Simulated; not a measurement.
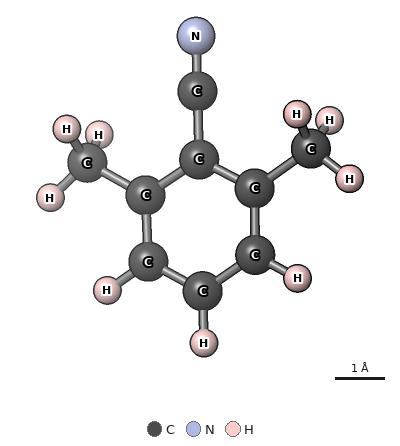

**Figure 1.** The input geometry (ball-and-stick view, seen at a tilt). Bond lengths as drawn: C–C 1.39 to 1.49 Å, C–H 1.08 to 1.09 Å and C–N 1.15 Å.

**C₉H₉N: molecular dynamics (part 1 of 4)**

The run: molecular dynamics of C₉H₉N, SMILES Cc1cccc(C)c1C#N. Method and program: RKS revPBE/6-31G*.

The geometry comes from this level: PBE0-D4/def2-TZVP.

### Input
```yaml
crystal:
  periodic: [false, false, false]
  atoms:
    - {symbol: C, position_ang: [1.854095, -1.815569, -0.249918]}
    - {symbol: C, position_ang: [0.702695, -0.890213, -0.477728]}
    - {symbol: C, position_ang: [0.002720, -0.885245, -1.675534]}
    - {symbol: C, position_ang: [-1.062070, -0.020352, -1.870316]}
    - {symbol: C, position_ang: [-1.448410, 0.857523, -0.870399]}
    - {symbol: C, position_ang: [-0.778536, 0.888688, 0.344111]}
    - {symbol: C, position_ang: [-1.181217, 1.828664, 1.434147]}
    - {symbol: C, position_ang: [0.296204, 0.005582, 0.521645]}
    - {symbol: C, position_ang: [0.999985, 0.018879, 1.761542]}
    - {symbol: N, position_ang: [1.567807, 0.029109, 2.764640]}
    - {symbol: H, position_ang: [2.027920, -2.442993, -1.123980]}
    - {symbol: H, position_ang: [1.673993, -2.464348, 0.611212]}
    - {symbol: H, position_ang: [2.770422, -1.258967, -0.036427]}
    - {symbol: H, position_ang: [0.298320, -1.569006, -2.463245]}
    - {symbol: H, position_ang: [-1.597395, -0.030589, -2.812982]}
    - {symbol: H, position_ang: [-2.282716, 1.530923, -1.031216]}
    - {symbol: H, position_ang: [-0.357174, 2.493796, 1.705278]}
    - {symbol: H, position_ang: [-1.456267, 1.284887, 2.341685]}
    - {symbol: H, position_ang: [-2.030356, 2.439229, 1.127496]}
basis:
  gaussian: {orbitals: "6-31G*"}
hamiltonian: {xc: {name: revPBE}}
md: {timestep: 1 fs, n_steps: 50, ensemble: nvt_langevin, temperature: 1000, initial_velocities: maxwell_boltzmann, friction: 0.01, seed: 932}
```

Run as:
```bash
dft run in.yaml --threads 2 --pin off --events-out ev --progress --plain --max-ram 32768MiB --backend cpu
```

### The program's output
```
Functional definition: revPBE
  name "revPBE"
  cite "Zhang & Yang, Phys. Rev. Lett. 80, 890 (1998) doi:10.1103/PhysRevLett.80.890"
  cite "Perdew, Burke & Ernzerhof, Phys. Rev. Lett. 77, 3865 (1996) doi:10.1103/PhysRevLett.77.3865"
  parameter kappa = 1.245
  parameter beta = 0.06672455060314922
  exchange = pbe_x(kappa = kappa, mu = beta*pi^2/3)
  correlation = pbe_c(beta = beta)
2039 factors; their error is unknown
mean field evaluation 1: about -10952.8128 eV, gradient 7.6e1 eV
mean field evaluation 2: about -10938.9700 eV, gradient 1.1e2 eV
mean field evaluation 4: about -10966.5958 eV, gradient 6.5e0 eV
mean field evaluation 8: about -10966.6946 eV, gradient 3.0e-1 eV
mean field evaluation 16: about -10966.5364 eV, gradient 4.1e-3 eV
mean field -10966.53640803 eV, -403.0127796097 hartree, gradient 5.5e-5 eV, S^2 0.000000; 0 other end points of the search recorded, 0 dependent functions left out
the calculation of the forces begins
reference -10966.53644460 eV, -403.0127809538 hartree; 35, 35 occupied and 133, 133 virtual orbitals, 2039 factors
md step     0: t =     0.00 fs  T =   947.4 K  F+E_penalty+E_count = -10966.53640803 eV  E_kin = 2.326680 eV  (32 SCF iters)
these checks for a lower state are left out or cut short: starts, cluster_reference, orbital_swaps, neighbouring_geometries, increment
2039 factors; their error is unknown
mean field -10966.38838819 eV, -403.0073399808 hartree, gradient 2.6e-5 eV, S^2 0.000000; 0 other end points of the search recorded, 0 dependent functions left out
the calculation of the forces begins
reference -10966.38842484 eV, -403.0073413278 hartree; 35, 35 occupied and 133, 133 virtual orbitals, 2039 factors
md step     1: t =     1.00 fs  T =   837.7 K  F+E_penalty+E_count = -10966.38838819 eV  E_kin = 2.057331 eV  (33 SCF iters)
[... from here on the SCF iterations and repeated set-up lines of each step are left out, up to the last step ...]
md step     2: t =     2.00 fs  T =   704.9 K  F+E_penalty+E_count = -10966.08638965 eV  E_kin = 1.731230 eV  (34 SCF iters)
md step     3: t =     3.00 fs  T =   633.1 K  F+E_penalty+E_count = -10965.81553190 eV  E_kin = 1.554841 eV  (34 SCF iters)
md step     4: t =     4.00 fs  T =   560.2 K  F+E_penalty+E_count = -10965.58838680 eV  E_kin = 1.375757 eV  (33 SCF iters)
md step     5: t =     5.00 fs  T =   527.4 K  F+E_penalty+E_count = -10965.41037613 eV  E_kin = 1.295301 eV  (36 SCF iters)
md step     6: t =     6.00 fs  T =   509.8 K  F+E_penalty+E_count = -10965.30941140 eV  E_kin = 1.252138 eV  (34 SCF iters)
md step     7: t =     7.00 fs  T =   476.6 K  F+E_penalty+E_count = -10965.30326383 eV  E_kin = 1.170585 eV  (35 SCF iters)
md step     8: t =     8.00 fs  T =   505.5 K  F+E_penalty+E_count = -10965.38015714 eV  E_kin = 1.241437 eV  (35 SCF iters)
md step     9: t =     9.00 fs  T =   642.8 K  F+E_penalty+E_count = -10965.53202108 eV  E_kin = 1.578766 eV  (36 SCF iters)
md step    10: t =    10.00 fs  T =   738.0 K  F+E_penalty+E_count = -10965.65365165 eV  E_kin = 1.812486 eV  (36 SCF iters)
md step    11: t =    11.00 fs  T =   742.6 K  F+E_penalty+E_count = -10965.61902704 eV  E_kin = 1.823771 eV  (36 SCF iters)
md step    12: t =    12.00 fs  T =   735.6 K  F+E_penalty+E_count = -10965.50192031 eV  E_kin = 1.806523 eV  (35 SCF iters)
md step    13: t =    13.00 fs  T =   753.5 K  F+E_penalty+E_count = -10965.41059618 eV  E_kin = 1.850669 eV  (35 SCF iters)
md step    14: t =    14.00 fs  T =   714.2 K  F+E_penalty+E_count = -10965.30616609 eV  E_kin = 1.753944 eV  (36 SCF iters)
md step    15: t =    15.00 fs  T =   615.3 K  F+E_penalty+E_count = -10965.15609282 eV  E_kin = 1.511145 eV  (36 SCF iters)
md step    16: t =    16.00 fs  T =   557.3 K  F+E_penalty+E_count = -10965.03542938 eV  E_kin = 1.368651 eV  (36 SCF iters)
md step    17: t =    17.00 fs  T =   553.1 K  F+E_penalty+E_count = -10964.98778567 eV  E_kin = 1.358371 eV  (36 SCF iters)
md step    18: t =    18.00 fs  T =   567.2 K  F+E_penalty+E_count = -10965.02213236 eV  E_kin = 1.392931 eV  (59 SCF iters)
md step    19: t =    19.00 fs  T =   599.8 K  F+E_penalty+E_count = -10965.07059976 eV  E_kin = 1.473098 eV  (36 SCF iters)
md step    20: t =    20.00 fs  T =   534.3 K  F+E_penalty+E_count = -10965.05408459 eV  E_kin = 1.312102 eV  (36 SCF iters)
md step    21: t =    21.00 fs  T =   530.1 K  F+E_penalty+E_count = -10965.06450070 eV  E_kin = 1.302009 eV  (36 SCF iters)
md step    22: t =    22.00 fs  T =   550.5 K  F+E_penalty+E_count = -10965.14242967 eV  E_kin = 1.352080 eV  (36 SCF iters)
md step    23: t =    23.00 fs  T =   659.0 K  F+E_penalty+E_count = -10965.26737389 eV  E_kin = 1.618405 eV  (36 SCF iters)
md step    24: t =    24.00 fs  T =   650.5 K  F+E_penalty+E_count = -10965.34299992 eV  E_kin = 1.597573 eV  (36 SCF iters)
md step    25: t =    25.00 fs  T =   641.4 K  F+E_penalty+E_count = -10965.27453373 eV  E_kin = 1.575361 eV  (35 SCF iters)
md step    26: t =    26.00 fs  T =   498.7 K  F+E_penalty+E_count = -10965.10213145 eV  E_kin = 1.224845 eV  (35 SCF iters)
md step    27: t =    27.00 fs  T =   463.7 K  F+E_penalty+E_count = -10964.99868884 eV  E_kin = 1.138803 eV  (35 SCF iters)
md step    28: t =    28.00 fs  T =   485.4 K  F+E_penalty+E_count = -10965.04075673 eV  E_kin = 1.192076 eV  (35 SCF iters)
md step    29: t =    29.00 fs  T =   508.4 K  F+E_penalty+E_count = -10965.19012472 eV  E_kin = 1.248609 eV  (35 SCF iters)
md step    30: t =    30.00 fs  T =   565.1 K  F+E_penalty+E_count = -10965.36539128 eV  E_kin = 1.387790 eV  (35 SCF iters)
md step    31: t =    31.00 fs  T =   580.7 K  F+E_penalty+E_count = -10965.47995670 eV  E_kin = 1.426249 eV  (34 SCF iters)
md step    32: t =    32.00 fs  T =   646.7 K  F+E_penalty+E_count = -10965.58191571 eV  E_kin = 1.588352 eV  (35 SCF iters)
md step    33: t =    33.00 fs  T =   712.1 K  F+E_penalty+E_count = -10965.69768294 eV  E_kin = 1.748853 eV  (35 SCF iters)
md step    34: t =    34.00 fs  T =   760.7 K  F+E_penalty+E_count = -10965.82022804 eV  E_kin = 1.868185 eV  (35 SCF iters)
md step    35: t =    35.00 fs  T =   752.6 K  F+E_penalty+E_count = -10965.89918223 eV  E_kin = 1.848348 eV  (35 SCF iters)
md step    36: t =    36.00 fs  T =   734.1 K  F+E_penalty+E_count = -10965.87331342 eV  E_kin = 1.802904 eV  (35 SCF iters)
md step    37: t =    37.00 fs  T =   654.4 K  F+E_penalty+E_count = -10965.74760990 eV  E_kin = 1.607252 eV  (35 SCF iters)
md step    38: t =    38.00 fs  T =   608.1 K  F+E_penalty+E_count = -10965.61653794 eV  E_kin = 1.493416 eV  (35 SCF iters)
md step    39: t =    39.00 fs  T =   647.3 K  F+E_penalty+E_count = -10965.52600528 eV  E_kin = 1.589764 eV  (34 SCF iters)
md step    40: t =    40.00 fs  T =   600.1 K  F+E_penalty+E_count = -10965.42987690 eV  E_kin = 1.473903 eV  (35 SCF iters)
md step    41: t =    41.00 fs  T =   531.2 K  F+E_penalty+E_count = -10965.32791517 eV  E_kin = 1.304696 eV  (34 SCF iters)
md step    42: t =    42.00 fs  T =   508.7 K  F+E_penalty+E_count = -10965.26843255 eV  E_kin = 1.249298 eV  (34 SCF iters)
md step    43: t =    43.00 fs  T =   528.5 K  F+E_penalty+E_count = -10965.30809091 eV  E_kin = 1.297926 eV  (34 SCF iters)
md step    44: t =    44.00 fs  T =   608.7 K  F+E_penalty+E_count = -10965.44786248 eV  E_kin = 1.494845 eV  (34 SCF iters)
md step    45: t =    45.00 fs  T =   663.0 K  F+E_penalty+E_count = -10965.60646075 eV  E_kin = 1.628185 eV  (35 SCF iters)
md step    46: t =    46.00 fs  T =   652.2 K  F+E_penalty+E_count = -10965.69318783 eV  E_kin = 1.601727 eV  (34 SCF iters)
md step    47: t =    47.00 fs  T =   692.9 K  F+E_penalty+E_count = -10965.69869651 eV  E_kin = 1.701712 eV  (35 SCF iters)
md step    48: t =    48.00 fs  T =   669.4 K  F+E_penalty+E_count = -10965.62395109 eV  E_kin = 1.643964 eV  (35 SCF iters)
md step    49: t =    49.00 fs  T =   601.5 K  F+E_penalty+E_count = -10965.52294814 eV  E_kin = 1.477235 eV  (34 SCF iters)
these checks for a lower state are left out or cut short: starts, cluster_reference, orbital_swaps, neighbouring_geometries, increment
2039 factors; their error is unknown
mean field -10965.44146233 eV, -402.9725410975 hartree, gradient 1.3e-5 eV, S^2 0.000000; 0 other end points of the search recorded, 0 dependent functions left out
the calculation of the forces begins
reference -10965.44149919 eV, -402.9725424519 hartree; 35, 35 occupied and 133, 133 virtual orbitals, 2039 factors
2039 factors; their error is unknown
mean field evaluation 416: about -10965.6108 eV, gradient 7.9e-1 eV
mean field -10965.44146233 eV, -402.9725410975 hartree, gradient 1.2e-5 eV, S^2 0.000000; 1 other end points of the search recorded, 0 dependent functions left out
the calculation of the forces begins
reference -10965.44149919 eV, -402.9725424519 hartree; 35, 35 occupied and 133, 133 virtual orbitals, 2039 factors
md step    50: t =    50.00 fs  T =   561.6 K  F+E_penalty+E_count = -10965.44146233 eV  E_kin = 1.379170 eV  (59 SCF iters)
```

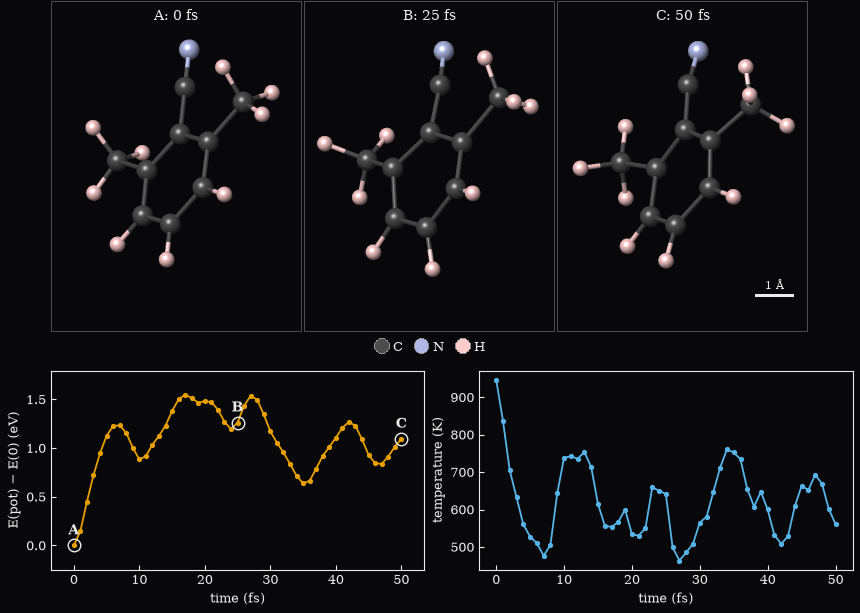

**Figure 2.** Frames of the molecular dynamics (ball-and-stick, seen at a tilt) above the curves, on which the letters mark them. The trajectory kept here has 51 frames over 50 fs. The temperature starts at 947 K, ranges from 464 to 947 K and averages 611 K over the second half. The potential energy ends 1.095 eV above its first value. After an unweighted best fit of the last frame on the first, the root-mean-square displacement is 0.54 Å, and H13 has moved furthest (1.16 Å).

```
Total energy: -10965.44149919 eV, -402.9725424519 hartree
Atom 0 at     1.789355    -1.830180    -0.405908 Å, force     1.530969    -2.231243    -0.610187 eV/Å
Atom 1 at     0.610713    -0.983831    -0.371595 Å, force    -2.005634     1.842574    -2.988861 eV/Å
Atom 2 at    -0.194578    -1.064643    -1.605850 Å, force     0.743396    -0.017757     2.066655 eV/Å
Atom 3 at    -1.239318    -0.189158    -1.830580 Å, force    -0.823759     0.674354    -0.807988 eV/Å
Atom 4 at    -1.558761     0.759881    -0.817492 Å, force    -0.256614    -0.465420    -2.112746 eV/Å
Atom 5 at    -0.702400     0.939779     0.249094 Å, force    -3.169169     2.497992     0.954648 eV/Å
Atom 6 at    -1.172115     1.850365     1.350475 Å, force    -0.377031     2.095203    -0.322889 eV/Å
Atom 7 at     0.347478     0.143863     0.487929 Å, force     2.949148    -3.837997    -1.256694 eV/Å
Atom 8 at     1.177255     0.186834     1.621469 Å, force     0.893549    -0.182055     3.272197 eV/Å
Atom 9 at     1.709952     0.037177     2.685289 Å, force    -0.431919     0.467853    -1.781669 eV/Å
Atom 10 at     1.405859    -2.892209    -0.652916 Å, force     0.793351     0.927797     0.716861 eV/Å
Atom 11 at     2.410151    -1.807992     0.535688 Å, force    -0.299262    -0.191952    -0.865372 eV/Å
Atom 12 at     2.406405    -1.593176    -1.357403 Å, force    -0.362459    -0.073260     1.467168 eV/Å
Atom 13 at    -0.006601    -1.861590    -2.317231 Å, force     0.325702    -0.232266    -0.237857 eV/Å
Atom 14 at    -1.749998    -0.199678    -2.853165 Å, force     0.224931    -0.049153     1.420696 eV/Å
Atom 15 at    -2.466153     1.362998    -0.937421 Å, force     0.153586     0.177055     0.122749 eV/Å
Atom 16 at    -0.378849     2.037679     2.097851 Å, force    -0.558892    -0.674028     0.491211 eV/Å
Atom 17 at    -2.165981     1.449779     1.666537 Å, force     0.676212     0.254438     0.740374 eV/Å
Atom 18 at    -1.382033     2.925806     1.029446 Å, force    -0.006105    -0.982136    -0.268297 eV/Å
Dipole moment:    -0.419260    -0.027142    -0.743516 e Å
```

### Trajectory as extended XYZ (Å, eV, eV/Å), 42 of the 51 frames kept, from step=0 to step=50
```
19
Properties=species:S:1:pos:R:3:forces:R:3 step=0 time_fs=0.0 energy=-10966.53641 temperature=947.4
C     1.8541   -1.8156   -0.2499    0.1260  -0.1131   0.0032
C     0.7027   -0.8902   -0.4777    0.3041  -0.2864  -0.0189
C     0.0027   -0.8852   -1.6755    0.1081  -0.3187  -0.4169
C    -1.0621   -0.0204   -1.8703   -0.3062  -0.0056  -0.5397
C    -1.4484    0.8575   -0.8704   -0.4166   0.3126  -0.1259
C    -0.7785    0.8887    0.3441   -0.1747   0.2886   0.2467
C    -1.1812    1.8287    1.4341   -0.0630   0.1142   0.1081
C     0.2962    0.0056    0.5216    0.2458   0.0058   0.4294
C     1.0000    0.0189    1.7615   -1.2899  -0.0249  -2.2720
N     1.5678    0.0291    2.7646    1.6089   0.0301   2.8373
H     2.0279   -2.4430   -1.1240    0.1072  -0.2584  -0.2999
H     1.6740   -2.4643    0.6112   -0.0216  -0.2664   0.2985
H     2.7704   -1.2590   -0.0364    0.3622   0.1557   0.0724
H     0.2983   -1.5690   -2.4632    0.1043  -0.2548  -0.3039
H    -1.5974   -0.0306   -2.8130   -0.2061  -0.0040  -0.3629
H    -2.2827    1.5309   -1.0312   -0.3168   0.2507  -0.0702
H    -0.3572    2.4938    1.7053    0.2645   0.2723   0.1286
H    -1.4563    1.2849    2.3417   -0.1202  -0.1508   0.3513
H    -2.0304    2.4392    1.1275   -0.3160   0.2531  -0.0650
19
Properties=species:S:1:pos:R:3:forces:R:3 step=1 time_fs=1.0 energy=-10966.38839 temperature=837.7
C     1.8615   -1.8272   -0.2553    0.9363   1.4857   0.1986
C     0.7023   -0.8810   -0.4730    0.4360  -0.6655  -0.9200
C    -0.0079   -0.8808   -1.6816    1.1837  -1.5707  -0.5284
C    -1.0754   -0.0307   -1.8615    0.1541  -0.0390  -0.4185
C    -1.4341    0.8622   -0.8751    0.0969  -0.2064   0.4049
C    -0.7728    0.8912    0.3501   -0.8631   0.6089  -0.2163
C    -1.1786    1.8325    1.4400   -0.6770   0.3608  -0.7859
C     0.2832    0.0045    0.5188    0.8731  -0.0565   0.8274
C     1.0057    0.0249    1.7485   -0.4695  -0.0572  -0.5080
N     1.5676    0.0222    2.7720    0.7299   0.0299   1.1901
H     2.0140   -2.4575   -1.1270    0.0977  -0.4133  -0.2363
H     1.6582   -2.3990    0.6366    0.0284  -0.7934   0.5619
H     2.8372   -1.2644   -0.0351   -0.9826  -0.5206  -0.3208
H     0.3188   -1.6267   -2.4586   -0.4124   0.7161   0.4384
H    -1.6017   -0.0248   -2.7876   -0.6019  -0.0565  -0.9675
H    -2.2737    1.4762   -1.0614   -1.0834   1.0480  -0.0456
H    -0.3634    2.4914    1.6756    0.8010   0.5740   0.4959
H    -1.4771    1.2954    2.3254   -0.1753  -0.3201   0.8260
H    -2.0133    2.4801    1.1204   -0.0716  -0.1245   0.0042
19
Properties=species:S:1:pos:R:3:forces:R:3 step=2 time_fs=2.0 energy=-10966.08639 temperature=704.9
C     1.8703   -1.8371   -0.2607    1.2476   2.2437   0.4919
C     0.7040   -0.8720   -0.4695    0.5125  -0.9923  -1.7067
C    -0.0174   -0.8773   -1.6872    2.0259  -2.4502  -0.3314
C    -1.0890   -0.0419   -1.8533    0.2961  -0.0140  -0.7041
C    -1.4191    0.8666   -0.8777    0.0460  -0.3217   0.6584
C    -0.7678    0.8933    0.3559   -1.4735   0.9426  -0.5809
C    -1.1772    1.8369    1.4443   -0.9098   0.7350  -1.2140
C     0.2711    0.0026    0.5155    1.4837  -0.1281   1.2247
C     1.0115    0.0300    1.7351    0.3085  -0.1193   1.2402
N     1.5698    0.0160    2.7788   -0.0984   0.0640  -0.4413
H     1.9992   -2.4751   -1.1331    0.0731  -0.4453  -0.0503
H     1.6449   -2.3471    0.6648    0.1492  -0.9854   0.4340
H     2.8972   -1.2783   -0.0378   -1.8052  -0.8474  -0.5528
H     0.3367   -1.6729   -2.4431   -0.7686   1.3113   0.7060
H    -1.6169   -0.0175   -2.7766   -0.6629  -0.1152  -1.0062
H    -2.2745    1.4358   -1.0906   -1.3196   1.3832   0.0648
H    -0.3577    2.4967    1.6544    0.8694   0.5291   0.6977
H    -1.5008    1.3015    2.3171   -0.1412  -0.3037   0.9801
H    -1.9995    2.5181    1.1113    0.1673  -0.4862   0.0898
```

Run time: the run behind this (19 atoms in its input) took 3.1 min (wall time) on 2 threads of AMD EPYC 7R13. The host was shared, and the program was a development build.
